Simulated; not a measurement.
**Dielectric function and optical constants of SnS2 (Berndtite-2T)**

What colour and refractive index does SnS2 (Berndtite-2T) have at this level of theory? The cell comes from an older database entry, whose edges can differ from later determinations, mostly by under a per cent.

Method: DFT, PBE, plane-wave PAW, default files, scalar-relativistic, independent-particle optical response without local fields.

The database entry behind the starting cell differs from later determinations by our own check (c about 0.5 % short), so it need not match the best structure at ambient conditions.

## (1) The structure

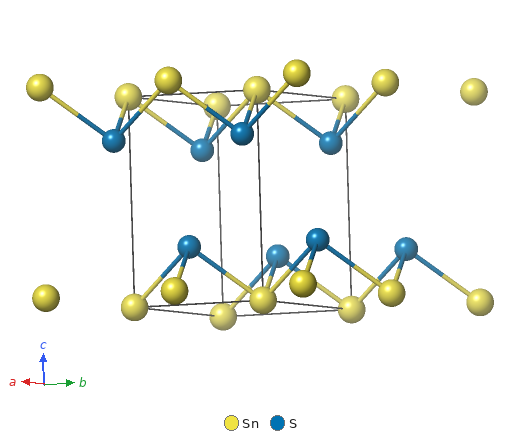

The cell as given, from a free direction (tin yellow, sulfur blue). 2×2×1 cells are drawn. Bonds to atoms that aren't drawn are left out. Some periodic images of atoms are drawn too.

Structure file:

```cif
data_structure
_symmetry_space_group_name_H-M 'P 1'
_symmetry_Int_Tables_number 1
_cell_length_a 3.6390
_cell_length_b 3.6390
_cell_length_c 5.8680
_cell_angle_alpha 90.000
_cell_angle_beta 90.000
_cell_angle_gamma 120.000
_cell_volume 67.30
loop_
_atom_site_label
_atom_site_type_symbol
_atom_site_fract_x
_atom_site_fract_y
_atom_site_fract_z
_atom_site_occupancy
Sn1 Sn 0.00000 0.00000 0.00000 1
S2 S 0.66667 0.33333 0.75000 1
S3 S 0.33333 0.66667 0.25000 1
```

## (2) Ground state and bands

The self-consistent density comes first; it also tells whether there is a gap, which decides the occupations and the need for a Drude term.

This step: DFT, PBE, plane-wave PAW, default files, scalar-relativistic, ground state.

Input file input.yaml:

```yaml
crystal:
  lattice:
    - [3.639, 0.0, 0.0]
    - [-1.8195, 3.1514664444, 0.0]
    - [0.0, 0.0, 5.868]
  atoms:
    - { symbol: Sn, position: [0.0, 0.0, 0.0] }
    - { symbol: S, position: [0.6666666667, 0.3333333333, 0.75] }
    - { symbol: S, position: [0.3333333333, 0.6666666667, 0.25] }
kpoints:
  mp_grid: { grid: [7, 7, 4] }
  band_path:
    path:
      - [[0.0, 0.0, 0.0], [0.5, 0.0, 0.0], [0.33333333, 0.33333333, 0.0], [0.0, 0.0, 0.0], [0.0, 0.0, 0.5], [0.5, 0.0, 0.5], [0.33333333, 0.33333333, 0.5], [0.0, 0.0, 0.5]]
      - [[0.5, 0.0, 0.5], [0.5, 0.0, 0.0]]
      - [[0.33333333, 0.33333333, 0.0], [0.33333333, 0.33333333, 0.5]]
    npoints: 6
scf:
  occupations: { method: fermi_dirac, width: 0.05 }
  n_extra_bands: 7
hamiltonian:
  xc: pbe
  pseudopotentials: { kind: paw }
output:
  forces: true
  stress: true
  populations: true
  write_bands: true
  write_density: true
  write_potential: true
  elf: true
  volumetric_format: npy
```

Command:

```console
$ dft run input.yaml --threads 4 --pin off --max-ram 8192MiB --backend cpu --events-out ev --progress --plain --runs-dir out
```

Numbers of over 12 decimals in the logs are rounded to 6 here.

The program printed:

```text
scf.n_extra_bands = 7 over 13 filled bands (N_el = 26.0): the run solves 20 bands
Engine: dft, aarch64-unknown-linux-gnu
Pseudopotentials: kind: paw
Pseudopotential: Sn, paw, valence charge 14, recommended cutoff 420 eV (normal), Sn.paw
Pseudopotential: S, paw, valence charge 6, recommended cutoff 420 eV (normal), S.paw
Functional definition: PBE
  parameter kappa = 0.804
  parameter beta = 0.066725
  exchange = pbe_x(kappa = kappa, mu = beta*pi^2/3)
  correlation = pbe_c(beta = beta)
Crystal: 3 atoms, lattice volume = 67.295 Å³
Basis set: ecut = 420 eV, 1315 PW (Γ), exchange–correlation on 50×50×80 points (8 copies of the dense FFT grid, shifted against one another)
Bands: 20, of which v1, the nominal top of the filled ones, is band 13 counted from 1 (12 counted from 0)
Symmetry: 12 space group operations
Space group: P-3m1 (ITA 164), of the structure as read, at distance tolerance 4.1e-5 Å
k-points: 28 of 196
Non-local potential: Sn, projectors of the file, l = 0: 2, l = 1: 2, l = 2: 2, l = 3: 2
Non-local potential: S, projectors of the file, l = 0: 2, l = 1: 2, l = 2: 2
PAW form: soft (Blöchl's): semilocal exchange-correlation on the pseudo side does not see the compensation charge
PAW one-centre angular grid: Sn, 590 points (default); XC on 64 Gauss nodes
PAW one-centre angular grid: S, 110 points (default); XC on 64 Gauss nodes
Initial density: superposition of atomic densities (neutral atoms: chi_scale 0, normalization atom), corrected by the library's trained network
Initial wavefunctions: pseudopotential atomic-orbital guess
Functional: x = pbe(κ = 0.804, μ = 0.219515), c = pbe(β = 0.066725)
SCF iter   1: F=—  HF=-7829.398137 eV  |F-HF|=—  |Δ(HF+E_count)|=         —  Δρ=1.15e-3  dr2=6.70e-4  ethr=1.77e-3  ⟨swp⟩=6.1  Hψ=3177  notcnv=0  defer=11
preconditioner: auto → Resta (q_TF=auto, 2.328 Å⁻¹)  ε∞=2.7  [insulator: Δε(μ)=1.456 eV  Ē_g=17.797 eV  σ=0.050 eV  W_gap=1.00  n_scr=22 (ndim 8)  ℏωp=23.1 eV  f_vac=0.022  D(μ)=0.00/eV (n_scr^D=0)  ε∞_Penn≈2.7]
SCF iter   2: F=—  HF=-7829.397480 eV  |F-HF|=—  |Δ(HF+E_count)|=   6.57e-4  Δρ=6.26e-4  dr2=2.86e-4  ethr=2.58e-6  ⟨swp⟩=2.0  Hψ=1153  notcnv=0  defer=24
SCF iter   3: F=—  HF=-7829.397613 eV  |F-HF|=—  |Δ(HF+E_count)|=   1.33e-4  Δρ=3.70e-4  dr2=5.81e-5  ethr=1.10e-6  ⟨swp⟩=2.0  Hψ=866  notcnv=0  defer=24
SCF iter   4: F=—  HF=-7829.397682 eV  |F-HF|=—  |Δ(HF+E_count)|=   6.89e-5  Δρ=1.55e-4  dr2=1.13e-5  ethr=2.23e-7  ⟨swp⟩=2.0  Hψ=642  notcnv=0  defer=24
SCF iter   5: F=—  HF=-7829.397679 eV  |F-HF|=—  |Δ(HF+E_count)|=   3.35e-6  Δρ=1.89e-5  dr2=5.89e-7  ethr=4.36e-8  ⟨swp⟩=2.0  Hψ=866  notcnv=0  defer=24
SCF iter   6: F=-7829.397679 eV  HF=-7829.397679 eV  |F-HF|=2.65e-8  |Δ(HF+E_count)|=   1.16e-7  Δρ=4.84e-6  dr2=1.52e-8  ethr=3.85e-10  ⟨swp⟩=11.4  Hψ=4037  notcnv=0
SCF 1 converged in 6 iterations: F = -7829.397679 eV  dr2 = 1.52e-8
  greatest PAW one-centre occupation: 0.993 electrons in one spin orbital (limit 2), on the Sn atom at site 0 (counted from 0), in its partial waves of l = 2
NSCF: frozen V_eff on 57 k-points
SCF converged after 6 iterations
Free energy (F): -7829.397679 eV
Harris-Foulkes:  -7829.397679 eV  (|F-HF|=2.65e-8)
Internal energy: -7829.397679 eV  (E = F + TS)
E sigma→0 (E₀):  -7829.397679 eV
Entropy (-TS):   -0.000000 eV (-0.000 meV/atom)
Fermi energy:    7.383935 eV
--- Per-component energies (eV) ---
  E_band       = -116.166062
  E_kinetic    = 401.783615
  E_local      = -1579.597995  (includes V_loc(G=0)·N_el)
  E_nonlocal   = 27.146580
  E_hartree    = 839.564974
  E_xc         = -575.199106
  E_vxc        = -269.426232  (∫ρ·V_xc dr)
  E_paw        = -5343.437845  (= ΣΔE_a)
  E_vpaw       = -375.203440  (= ΣTr[D̂ρ^β])
  E_aug_tail   = 0.000003  (compensation charges beyond the density's cutoff)
  E_ewald      = -1599.657904
  E_smearing   = -0.000000  (= −TS)
  E_closure    = -0.000000  (closes the sum)
  Σ components = -7829.397679   (vs F -7829.397679, Δ=0.00e0)
--- Forces (eV/Å), atoms counted from 1 ---
  atom   1  Sn     0.00000000    -0.00000000     0.00000000
  atom   2  S      0.00000000    -0.00000000    -0.24712057
  atom   3  S      0.00000000     0.00000000     0.24712057
  max |Σ_I F_I| component: 7.40e-17 eV/Å
--- Stress (GPa, compression-positive) ---
        4.433744       0.000000       0.000000
        0.000000       4.433744       0.000000
        0.000000       0.000000       4.029226
  P = ⅓ Tr σ = 4.2989 GPa (42.989 kbar)
--- Band table (eV; the first three rows and the last of 28) ---
  k-point 0: bands = [... 9 lower, 5.9937, 6.2730, 6.2730, 6.6530, 8.6265, 10.3000, 12.0884, 12.0884, ... 3 higher]
  k-point 1: bands = [... 9 lower, 5.9422, 5.9422, 6.3500, 6.3500, 9.3177, 10.3454, 11.9532, 11.9532, ... 3 higher]
  k-point 2: bands = [... 9 lower, 5.9054, 5.9054, 6.4126, 6.4126, 9.7838, 10.3835, 11.8265, 11.8265, ... 3 higher]
  k-point 27: bands = [... 9 lower, 2.7396, 3.4223, 6.1520, 6.3153, 9.6249, 11.9026, 12.2853, 13.6667, ... 3 higher]
--- Löwdin populations: 3 sites ---
  site symbol       q [e]
     0     Sn     13.1988
     1      S      6.3258
     2      S      6.3258
  spilling = 0.005754 (of n_electrons = 26.000000)
```

It took 1.2 s on 4 threads of Arm Neoverse V1, shared host; peak memory 0.42 GiB; 4.1 s of CPU time.

Numbers from this step:

```
free energy                  : -7829.3977 eV
Fermi energy                 : 7.384 eV
gap by band count            : 1.457 eV
electrons                    : 26
symmetry operations          : 12
pressure                     : 4.299 GPa
volume                       : 67.30 Å³
gap on the path              : 1.423 eV
least direct gap on the path : 1.947 eV
```

There is a gap, 1.42 eV on the path, so no carriers' term is needed. The cell is left with a pressure of 4.3 GPa and forces up to 0.25 eV/Å, as it stands unrelaxed at this level.

Electronic bands along the path, in eV, zero at the Fermi level; v1 is the highest filled band, c1 the lowest empty one:

| point | v4 | v3 | v2 | v1 | c1 | c2 | c3 | c4 |
| --- | --- | --- | --- | --- | --- | --- | --- | --- |
| Γ | -1.39 | -1.11 | -1.11 | -0.73 | 1.24 | 2.92 | 4.70 | 4.70 |
| M | -3.50 | -3.31 | -1.78 | -1.04 | 0.99 | 3.74 | 5.19 | 5.39 |
| K | -4.32 | -3.98 | -2.16 | -2.16 | 1.31 | 6.25 | 6.25 | 7.03 |
| Γ | -1.39 | -1.11 | -1.11 | -0.73 | 1.24 | 2.92 | 4.70 | 4.70 |
| A | -1.48 | -1.48 | -0.97 | -0.97 | 2.40 | 3.00 | 4.44 | 4.44 |
| L | -3.15 | -2.56 | -1.48 | -1.39 | 0.77 | 3.95 | 4.80 | 5.62 |
| H | -4.84 | -4.36 | -1.09 | -1.09 | 2.35 | 4.63 | 4.63 | 6.37 |
| A | -1.48 | -1.48 | -0.97 | -0.97 | 2.40 | 3.00 | 4.44 | 4.44 |
| jump to L | -3.15 | -2.56 | -1.48 | -1.39 | 0.77 | 3.95 | 4.80 | 5.62 |
| M | -3.50 | -3.31 | -1.78 | -1.04 | 0.99 | 3.74 | 5.19 | 5.39 |
| jump to K | -4.32 | -3.98 | -2.16 | -2.16 | 1.31 | 6.25 | 6.25 | 7.03 |
| H | -4.84 | -4.36 | -1.09 | -1.09 | 2.35 | 4.63 | 4.63 | 6.37 |

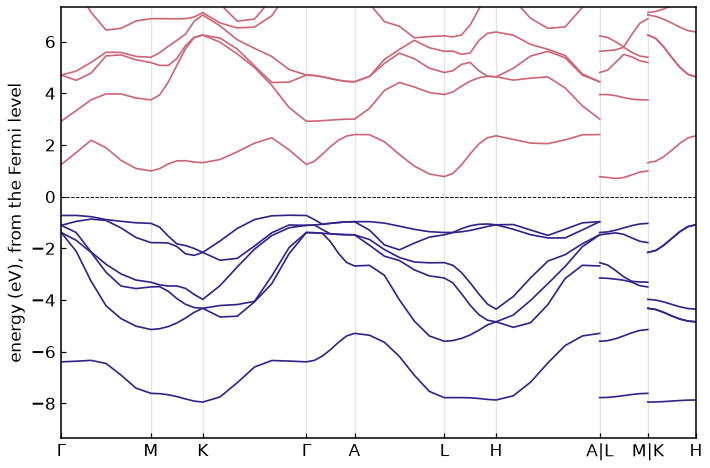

Electronic bands along the path; lines of filled and empty bands in two colours.

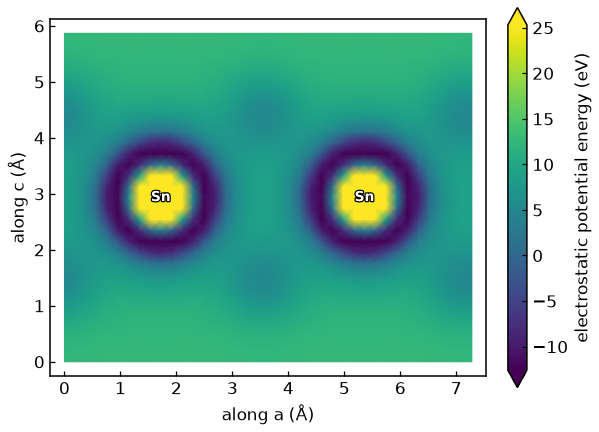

Electrostatic potential energy in the ac plane at fractional y = 0.000, with atoms of Sn within 0.2 Å of it. With pseudopotentials it is smooth inside the atoms' cores, unlike the true potential. The map starts off the cell's origin, so that atoms lie inside it.

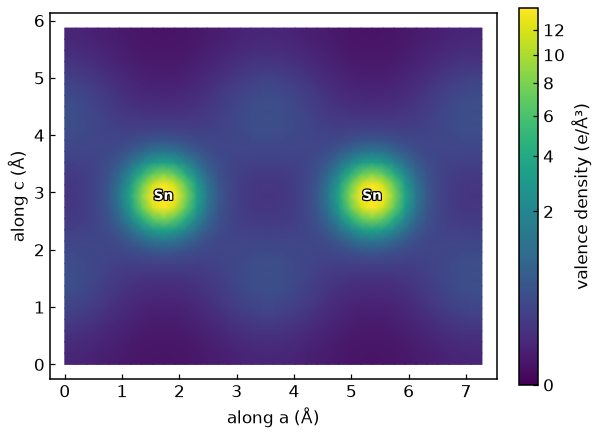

Valence density in the ac plane at fractional y = 0.000, with atoms of Sn within 0.2 Å of it. It is the smooth field of the valence electrons, not physical close to the nuclei. The map starts off the cell's origin, so that atoms lie inside it. The colour scale is stretched toward low values.

[end of part 1 of 2]

[Logs are printed without paths, hosts, clocks, repeated set-up lines and the standing remarks that a program may print on its own settings, such as how far it seeks lower states.]

[Hosts, paths, dates, database ids (printed as entryN), source tags and the programs' standing remarks are cut or masked in the printed files.]
